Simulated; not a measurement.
System: Sb, space group R-3m (No. 166).

Starting cell:
```
CELL_PARAMETERS angstrom
2.15060 1.24165 3.74400
-2.15060 1.24165 3.74400
0.00000 -2.48330 3.74400
ATOMIC_POSITIONS crystal
Sb 0.23364 0.23364 0.23364
Sb 0.76636 0.76636 0.76636
```

Computed with an electronic-structure code: biaxial strain in the xy plane and strain along z of a crystal, fractional coordinates fixed, by plane-wave density functional theory with PAW datasets, free energies less that of the undisturbed cell. Level: PBEsol, no spin polarisation.

- wave cutoff: 420 eV
- k mesh: 12×12×12
- occupations: Gaussian
- smearing width: 0.15 eV
- k shift: (0, 0, 0) (mesh steps)
- start: as given

What does the calculation give for the map of the energy change over strain zz and strain xx = yy? The grid: strain zz −0.05, −0.025, 0, 0.025, 0.05 ; strain xx = yy −0.05, −0.025, 0, 0.025, 0.05.

At the origin the energy is lower than all eight neighbouring grid points, so a minimum lies at or close to the given structure. The energy change is least, 0 meV/atom, at strain zz of 0 and strain xx = yy of 0, and largest, 160 meV/atom, at strain zz of −0.05 and strain xx = yy of −0.05. Near the origin the softest direction lies along strain zz, turned by about 19° so that strain xx = yy takes the opposite sign; the curvature across the valley is 8.0 times that along it.

Energy change (meV/atom); rows strain xx = yy, columns strain zz:
|  | −0.05 | −0.025 | 0 | 0.025 | 0.05 |
| --- | --- | --- | --- | --- | --- |
| −0.05 | 160 | 117 | 85 | 63 | 49 |
| −0.025 | 66 | 39 | 23 | 15 | 15 |
| 0 | 18 | 5 | 0 | 4 | 14 |
| 0.025 | 10 | 7 | 11 | 23 | 42 |
| 0.05 | 34 | 39 | 51 | 70 | 94 |

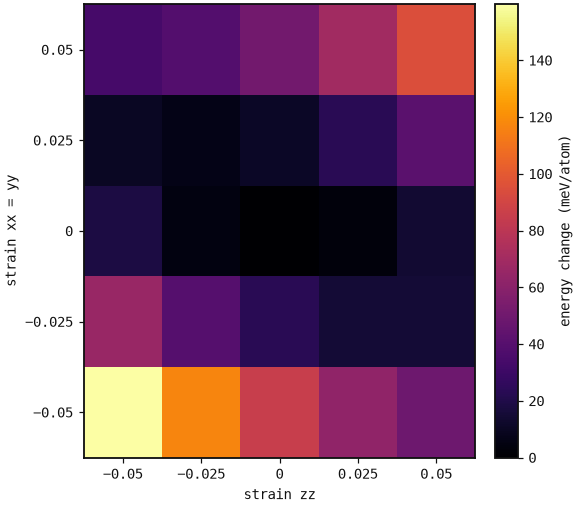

Limits of the calculation: reference crystal is not relaxed.

Run times: 24 of the runs behind this (PBEsol single point; inputs of 2 atoms) took 6.9 to 12 s of wall time each (median 9.5 s), on one thread of Arm Neoverse V1 or Arm Neoverse V2. Launch command: `dft run input.yaml --threads 1 --pin off --max-ram 2560MiB --backend cpu --events-out ev --progress --plain --runs-dir out`. The hosts were shared with other jobs. The program was a development build.
